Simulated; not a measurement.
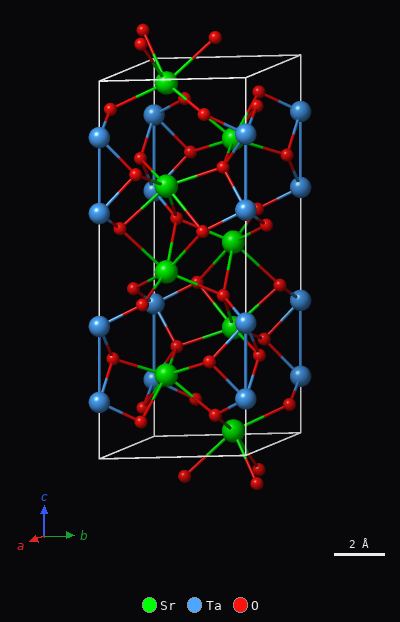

*The structure as given in the input (ball-and-stick view of the cell of the calculation, seen slightly off an axis; bonded neighbours outside the cell are drawn too).*

**Sr4Ta2O9: field-gradient calculation (part 1 of 2)**

Sr4Ta2O9 (P-3c1, 30 atoms in the cell), computed with DFT, PBE, plane waves, PAW, no spin polarisation.

The structure derives from a Materials Project entry. Figures and captions count atoms from 1; the log counts them from 0 in places.

Input file:
```yaml
crystal:
  lattice:
    - [5.9461442091, 0.0, 0.0]
    - [-2.9730721045, 5.1495119396, 0.0]
    - [0.0, 0.0, 15.38652]
  atoms:
    - { symbol: Sr, position: [0.3333333333, 0.6666666667, 0.52781] }
    - { symbol: Sr, position: [0.3333333333, 0.6666666667, 0.801052] }
    - { symbol: Sr, position: [0.3333333333, 0.6666666667, 0.301052] }
    - { symbol: Sr, position: [0.3333333333, 0.6666666667, 0.02781] }
    - { symbol: Sr, position: [0.6666666667, 0.3333333333, 0.698948] }
    - { symbol: Sr, position: [0.6666666667, 0.3333333333, 0.198948] }
    - { symbol: Sr, position: [0.6666666667, 0.3333333333, 0.97219] }
    - { symbol: Sr, position: [0.6666666667, 0.3333333333, 0.47219] }
    - { symbol: Ta, position: [0.0, 0.0, 0.649519] }
    - { symbol: Ta, position: [0.0, 0.0, 0.850481] }
    - { symbol: Ta, position: [0.0, 0.0, 0.149519] }
    - { symbol: Ta, position: [0.0, 0.0, 0.350481] }
    - { symbol: O, position: [0.0, 0.751597, 0.25] }
    - { symbol: O, position: [0.039858, 0.730553, 0.9071] }
    - { symbol: O, position: [0.269447, 0.960142, 0.4071] }
    - { symbol: O, position: [0.039858, 0.309305, 0.4071] }
    - { symbol: O, position: [0.0, 0.248403, 0.75] }
    - { symbol: O, position: [0.248403, 0.248403, 0.25] }
    - { symbol: O, position: [0.269447, 0.309305, 0.9071] }
    - { symbol: O, position: [0.690695, 0.960142, 0.9071] }
    - { symbol: O, position: [0.309305, 0.269447, 0.5929] }
    - { symbol: O, position: [0.248403, 0.0, 0.75] }
    - { symbol: O, position: [0.690695, 0.730553, 0.4071] }
    - { symbol: O, position: [0.309305, 0.039858, 0.0929] }
    - { symbol: O, position: [0.730553, 0.690695, 0.0929] }
    - { symbol: O, position: [0.751597, 0.751597, 0.75] }
    - { symbol: O, position: [0.960142, 0.690695, 0.5929] }
    - { symbol: O, position: [0.730553, 0.039858, 0.5929] }
    - { symbol: O, position: [0.751597, 0.0, 0.25] }
    - { symbol: O, position: [0.960142, 0.269447, 0.0929] }
kpoints:
  mp_grid: { grid: [5, 5, 2], shift: [0.5, 0.5, 0.5] }
scf:
  occupations: { method: fermi_dirac, width: 0.02 }
hamiltonian:
  xc: pbe
  pseudopotentials: { kind: paw }
output:
  forces: true
  stress: true
  populations: true
  efg:
    quadrupole_moments_barn: { Sr: 0.305, Ta: 3.17, O: -0.02558 }
    contact_densities: true
basis:
  xc_grid: 4
```

Command:
```bash
dft run input.yaml --threads 1 --pin off --max-ram 2560MiB --backend cpu --events-out ev --progress --plain --runs-dir out
```

Log:
```
Warning: crystal.symmetry: narrowed to the stabiliser of the k-point mesh — unitary ops 12 → 4; excluded 8 operations that carry a point of the 5×5×2 mesh (shift [0.5, 0.5, 0.5]) off the mesh (the run samples exactly the mesh kpoints.mp_grid names, as under crystal.symmetry.detect: false, and its converged state has the mesh's symmetry, not the crystal's; ε∞, the Born charges and the force constants of a linear response (`dielectric:` by the response, `phonons.method: dfpt`) are averaged over those of the crystal's operations that the state keeps within a tolerance, where `mesh_tensors`, `unaveraged_element` or `gamma_mean_max_change_ev_ang2` stands beside them; a row that `dielectric.field_direction` solves alone is averaged likewise, with nothing beside; a Γ-centred mesh of equal divisions is mapped onto itself by every operation and keeps the whole group, as does a half-shifted one under kpoints.further_shifts: images)
Sr, Ta: output.efg is read without spin–orbit coupling, which moves field gradients at and beside such atoms by some per cent and up to a factor of two; PAW files take it under magnetization.noncollinear and magnetization.spin_orbit
Engine: dft, x86_64-unknown-linux-gnu
Pseudopotentials: kind: paw
Pseudopotential: Sr, paw, valence charge 10, recommended cutoff 420 eV (normal), Sr.paw
Pseudopotential: Ta, paw, valence charge 13, recommended cutoff 420 eV (normal), Ta.paw
Pseudopotential: O, paw, valence charge 6, recommended cutoff 420 eV (normal), O.paw
Functional definition: PBE
  parameter kappa = 0.804
  parameter beta = 0.06672455060314922
  exchange = pbe_x(kappa = kappa, mu = beta*pi^2/3)
  correlation = pbe_c(beta = beta)
Crystal: 30 atoms, lattice volume = 471.131 Å³
Basis set: ecut = 420 eV, 9171 PW (Γ), exchange–correlation on 160×160×432 points (64 copies of the dense FFT grid, shifted against one another)
Bands: 150, of which v1, the nominal top of the filled ones, is band 120 counted from 1 (119 counted from 0)
Symmetry: 4 space group operations
k-points: 15 of 50
Non-local potential: Sr, projectors of the file, l = 0: 3, l = 1: 2, l = 2: 2
Non-local potential: Ta, projectors of the file, l = 0: 3, l = 1: 2, l = 2: 2, l = 3: 1
Non-local potential: O, projectors of the file, l = 0: 2, l = 1: 2, l = 2: 1
PAW form: soft (Blöchl's): semilocal exchange-correlation on the pseudo side does not see the compensation charge
PAW one-centre angular grid: Sr, 110 points (default); XC on 64 Gauss nodes
PAW one-centre angular grid: Ta, 590 points (default); XC on 64 Gauss nodes
PAW one-centre angular grid: O, 110 points (default); XC on 64 Gauss nodes
Initial density: superposition of atomic densities (neutral atoms: chi_scale 0, normalization atom), corrected by the library's trained network
Initial wavefunctions: pseudopotential atomic-orbital guess
Functional: x = pbe(κ = 0.804, μ = 0.2195149727645171), c = pbe(β = 0.06672455060314922)
SCF iter   1: F=—  HF=-78341.421040 eV  |F-HF|=—  |Δ(HF+E_count)|=         —  Δρ=2.12e-3  dr2=1.50e-2  ethr=1.77e-3  ⟨swp⟩=8.7  Hψ=11443  notcnv=0  defer=13
preconditioner: auto → Resta (q_TF=auto, 2.438 Å⁻¹)  ε∞=4.1  [insulator: Δε(μ)=4.362 eV  Ē_g=13.498 eV  σ=0.020 eV  W_gap=1.00  n_scr=106 (ndim 8)  ℏωp=23.7 eV  f_vac=0.046  D(μ)=0.00/eV (n_scr^D=0)  ε∞_Penn≈4.1]
SCF iter   2: F=—  HF=-78341.427718 eV  |F-HF|=—  |Δ(HF+E_count)|=   6.68e-3  Δρ=1.05e-3  dr2=4.16e-3  ethr=6.25e-6  ⟨swp⟩=2.9  Hψ=4791  notcnv=0  defer=339
SCF iter   3: F=—  HF=-78341.429712 eV  |F-HF|=—  |Δ(HF+E_count)|=   1.99e-3  Δρ=5.24e-4  dr2=1.50e-3  ethr=1.73e-6  ⟨swp⟩=2.0  Hψ=2718  notcnv=0  defer=339
SCF iter   4: F=—  HF=-78341.429932 eV  |F-HF|=—  |Δ(HF+E_count)|=   2.20e-4  Δρ=2.17e-4  dr2=2.18e-4  ethr=6.26e-7  ⟨swp⟩=2.0  Hψ=3182  notcnv=0  defer=339
SCF iter   5: F=—  HF=-78341.429933 eV  |F-HF|=—  |Δ(HF+E_count)|=   1.47e-6  Δρ=8.13e-5  dr2=3.82e-5  ethr=9.08e-8  ⟨swp⟩=2.0  Hψ=2829  notcnv=0  defer=339
SCF iter   6: F=—  HF=-78341.430614 eV  |F-HF|=—  |Δ(HF+E_count)|=   6.81e-4  Δρ=1.62e-5  dr2=1.83e-6  ethr=1.59e-8  ⟨swp⟩=2.0  Hψ=2719  notcnv=0  defer=339
SCF iter   7: F=—  HF=-78341.430616 eV  |F-HF|=—  |Δ(HF+E_count)|=   1.58e-6  Δρ=1.25e-5  dr2=6.99e-7  ethr=7.61e-10  ⟨swp⟩=2.1  Hψ=3088  notcnv=0  defer=339
SCF iter   8: F=—  HF=-78341.430616 eV  |F-HF|=—  |Δ(HF+E_count)|=   4.09e-8  Δρ=4.22e-6  dr2=1.49e-7  ethr=2.91e-10  ⟨swp⟩=2.0  Hψ=3339  notcnv=0  defer=339
SCF iter   9: F=-78341.430616 eV  HF=-78341.430616 eV  |F-HF|=8.00e-10  |Δ(HF+E_count)|=   3.87e-9  Δρ=6.25e-7  dr2=2.18e-9  ethr=4.17e-11  ⟨swp⟩=12.2  Hψ=10424  notcnv=0
SCF 1 converged in 9 iterations: F = -78341.430616 eV  dr2 = 2.18e-9
  greatest PAW one-centre occupation: 0.999 electrons in one spin orbital (limit 2), on the Ta atom at site 11 (counted from 0), in its partial waves of l = 0
```

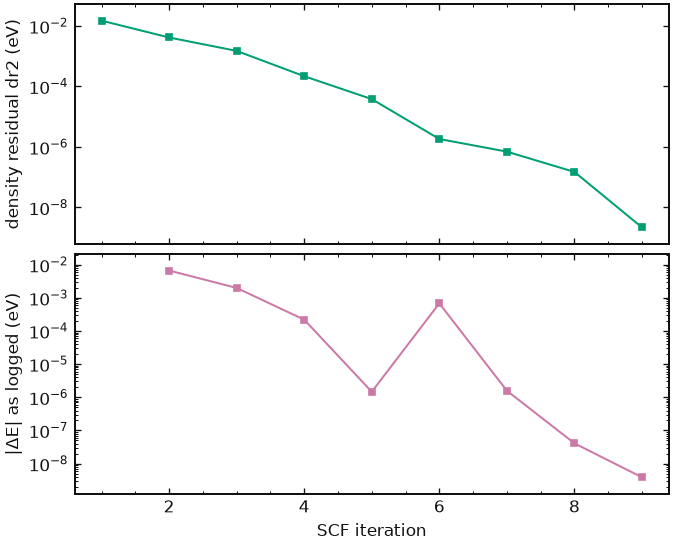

*Convergence of the self-consistent field: density residual dr2 and size of the energy change against the SCF iteration.*

The residual falls at every step.

```
SCF converged after 9 iterations
Free energy (F): -78341.430616 eV
Harris-Foulkes:  -78341.430616 eV  (|F-HF|=8.00e-10)
Internal energy: -78341.430616 eV  (E = F + TS)
E sigma→0 (E₀):  -78341.430616 eV
Fermi energy:    9.733400 eV
--- Per-component energies (eV) ---
  E_band       = -1522.453177
  E_kinetic    = 6579.576967
  E_local      = -16061.789427  (includes V_loc(G=0)·N_el)
  E_nonlocal   = 2535.725192
  E_hartree    = 5331.860047
  E_xc         = -3600.939334
  E_vxc        = -3822.747053  (∫ρ·V_xc dr)
  E_paw        = -57986.610361  (= ΣΔE_a)
  E_vpaw       = -1416.983877  (= ΣTr[D̂ρ^β])
  E_aug_tail   = 0.044182  (compensation charges beyond the density's cutoff)
  E_ewald      = -15139.297881
  E_smearing   = -0.000000  (= −TS)
  E_closure    = -0.000000  (closes the sum)
  Σ components = -78341.430616   (vs F -78341.430616, Δ=0.00e0)
--- Forces (eV/Å), atoms counted from 1 ---
  atom   1  Sr     0.00000247    -0.00000197     0.06252660
  atom   2  Sr    -0.00000041    -0.00000004     0.01738344
  atom   3  Sr    -0.00000017     0.00000037     0.01738344
  atom   4  Sr     0.00000294    -0.00000116     0.06252660
  atom   5  Sr     0.00000017    -0.00000037    -0.01738344
  atom   6  Sr     0.00000041     0.00000004    -0.01738344
  atom   7  Sr    -0.00000294     0.00000116    -0.06252660
  atom   8  Sr    -0.00000247     0.00000197    -0.06252660
  atom   9  Ta     0.00003546     0.00003180    -0.10654743
  atom  10  Ta     0.00000981     0.00004661     0.10654743
  atom  11  Ta    -0.00000981    -0.00004661    -0.10654743
  atom  12  Ta    -0.00003546    -0.00003180     0.10654743
  atom  13  O      0.00956397    -0.01650528    -0.00000157
  atom  14  O     -0.03975952     0.07287889    -0.04290892
  atom  15  O     -0.08299473    -0.00200669    -0.04290892
  atom  16  O      0.04325403    -0.07086160    -0.04285067
  atom  17  O     -0.00956397     0.01650528     0.00000157
  atom  18  O      0.00954306     0.01652907     0.00000000
  atom  19  O     -0.04323849    -0.07086486    -0.04288813
  atom  20  O      0.08299496    -0.00202828    -0.04285067
  atom  21  O     -0.03975152    -0.07287806     0.04288813
  atom  22  O      0.01907597    -0.00003000    -0.00000157
  atom  23  O      0.03975152     0.07287806    -0.04288813
  atom  24  O     -0.08299496     0.00202828     0.04285067
  atom  25  O      0.04323849     0.07086486     0.04288813
  atom  26  O     -0.00954306    -0.01652907     0.00000000
  atom  27  O     -0.04325403     0.07086160     0.04285067
  atom  28  O      0.08299473     0.00200669     0.04290892
  atom  29  O     -0.01907597     0.00003000     0.00000157
  atom  30  O      0.03975952    -0.07287889     0.04290892
  max |Σ_I F_I| component: 4.86e-17 eV/Å
--- Stress (GPa, compression-positive) ---
       -0.691142       0.000125      -0.000013
        0.000125      -0.690997       0.000007
       -0.000013       0.000007      -0.486988
  P = ⅓ Tr σ = -0.6230 GPa (-6.230 kbar)
--- PAW observables at the nuclei: V_zz in 10²¹ V/m², potentials from the cell's mean, atoms counted from 1 ---
  atom   1  Sr V_zz =    +3.320194   η = 0.0000   by run symmetry: allowed   C_q = +24.4860 MHz
            electrostatic potential = -5510.640888 V   contact ρ = 401064.157185 e/Å³
  atom   2  Sr V_zz =    +8.080373   η = 0.0000   by run symmetry: allowed   C_q = +59.5917 MHz
            electrostatic potential = -5511.914559 V   contact ρ = 401065.708864 e/Å³
  atom   3  Sr V_zz =    +8.080373   η = 0.0000   by run symmetry: allowed   C_q = +59.5917 MHz
            electrostatic potential = -5511.914559 V   contact ρ = 401065.708866 e/Å³
  atom   4  Sr V_zz =    +3.320194   η = 0.0000   by run symmetry: allowed   C_q = +24.4860 MHz
            electrostatic potential = -5510.640888 V   contact ρ = 401064.157183 e/Å³
  atom   5  Sr V_zz =    +8.080373   η = 0.0000   by run symmetry: allowed   C_q = +59.5917 MHz
            electrostatic potential = -5511.914559 V   contact ρ = 401065.708866 e/Å³
  atom   6  Sr V_zz =    +8.080373   η = 0.0000   by run symmetry: allowed   C_q = +59.5917 MHz
            electrostatic potential = -5511.914559 V   contact ρ = 401065.708864 e/Å³
  atom   7  Sr V_zz =    +3.320194   η = 0.0000   by run symmetry: allowed   C_q = +24.4860 MHz
            electrostatic potential = -5510.640888 V   contact ρ = 401064.157183 e/Å³
  atom   8  Sr V_zz =    +3.320194   η = 0.0000   by run symmetry: allowed   C_q = +24.4860 MHz
            electrostatic potential = -5510.640888 V   contact ρ = 401064.157185 e/Å³
  atom   9  Ta V_zz =    +8.155949   η = 0.0000   by run symmetry: allowed   C_q = +625.1556 MHz
            electrostatic potential = -14486.206221 V   contact ρ = 8154535.059326 e/Å³
  atom  10  Ta V_zz =    +8.155949   η = 0.0000   by run symmetry: allowed   C_q = +625.1556 MHz
            electrostatic potential = -14486.206221 V   contact ρ = 8154535.059336 e/Å³
  atom  11  Ta V_zz =    +8.155949   η = 0.0000   by run symmetry: allowed   C_q = +625.1556 MHz
            electrostatic potential = -14486.206221 V   contact ρ = 8154535.059336 e/Å³
  atom  12  Ta V_zz =    +8.155949   η = 0.0000   by run symmetry: allowed   C_q = +625.1556 MHz
            electrostatic potential = -14486.206221 V   contact ρ = 8154535.059326 e/Å³
  atom  13  O  V_zz =    -3.698328   η = 0.2891   by run symmetry: allowed   C_q = +2.2875 MHz
            electrostatic potential = -625.731395 V   contact ρ = 2156.772896 e/Å³
  atom  14  O  V_zz =    -1.670474   η = 0.3123   by run symmetry: allowed   C_q = +1.0332 MHz
            electrostatic potential = -625.330331 V   contact ρ = 2157.314319 e/Å³
  atom  15  O  V_zz =    -1.670474   η = 0.3123   by run symmetry: allowed   C_q = +1.0332 MHz
            electrostatic potential = -625.330331 V   contact ρ = 2157.314319 e/Å³
  atom  16  O  V_zz =    -1.670621   η = 0.3120   by run symmetry: allowed   C_q = +1.0333 MHz
            electrostatic potential = -625.330383 V   contact ρ = 2157.314343 e/Å³
  atom  17  O  V_zz =    -3.698328   η = 0.2891   by run symmetry: allowed   C_q = +2.2875 MHz
            electrostatic potential = -625.731395 V   contact ρ = 2156.772896 e/Å³
  atom  18  O  V_zz =    -3.697891   η = 0.2892   by run symmetry: allowed   C_q = +2.2872 MHz
            electrostatic potential = -625.731429 V   contact ρ = 2156.772895 e/Å³
  atom  19  O  V_zz =    -1.670711   η = 0.3121   by run symmetry: allowed   C_q = +1.0334 MHz
            electrostatic potential = -625.330373 V   contact ρ = 2157.314316 e/Å³
  atom  20  O  V_zz =    -1.670621   η = 0.3120   by run symmetry: allowed   C_q = +1.0333 MHz
            electrostatic potential = -625.330383 V   contact ρ = 2157.314343 e/Å³
  atom  21  O  V_zz =    -1.670711   η = 0.3121   by run symmetry: allowed   C_q = +1.0334 MHz
            electrostatic potential = -625.330373 V   contact ρ = 2157.314316 e/Å³
  atom  22  O  V_zz =    -3.698328   η = 0.2891   by run symmetry: allowed   C_q = +2.2875 MHz
            electrostatic potential = -625.731395 V   contact ρ = 2156.772896 e/Å³
  atom  23  O  V_zz =    -1.670711   η = 0.3121   by run symmetry: allowed   C_q = +1.0334 MHz
            electrostatic potential = -625.330373 V   contact ρ = 2157.314316 e/Å³
  atom  24  O  V_zz =    -1.670621   η = 0.3120   by run symmetry: allowed   C_q = +1.0333 MHz
            electrostatic potential = -625.330383 V   contact ρ = 2157.314343 e/Å³
  atom  25  O  V_zz =    -1.670711   η = 0.3121   by run symmetry: allowed   C_q = +1.0334 MHz
            electrostatic potential = -625.330373 V   contact ρ = 2157.314316 e/Å³
  atom  26  O  V_zz =    -3.697891   η = 0.2892   by run symmetry: allowed   C_q = +2.2872 MHz
            electrostatic potential = -625.731429 V   contact ρ = 2156.772895 e/Å³
  atom  27  O  V_zz =    -1.670621   η = 0.3120   by run symmetry: allowed   C_q = +1.0333 MHz
            electrostatic potential = -625.330383 V   contact ρ = 2157.314343 e/Å³
  atom  28  O  V_zz =    -1.670474   η = 0.3123   by run symmetry: allowed   C_q = +1.0332 MHz
            electrostatic potential = -625.330331 V   contact ρ = 2157.314319 e/Å³
  atom  29  O  V_zz =    -3.698328   η = 0.2891   by run symmetry: allowed   C_q = +2.2875 MHz
```

Cost: the run behind this (30 atoms in its input) took 77 s on one thread of Intel Xeon Platinum 8488C (Sapphire Rapids). The host was shared, and the program was a development build.
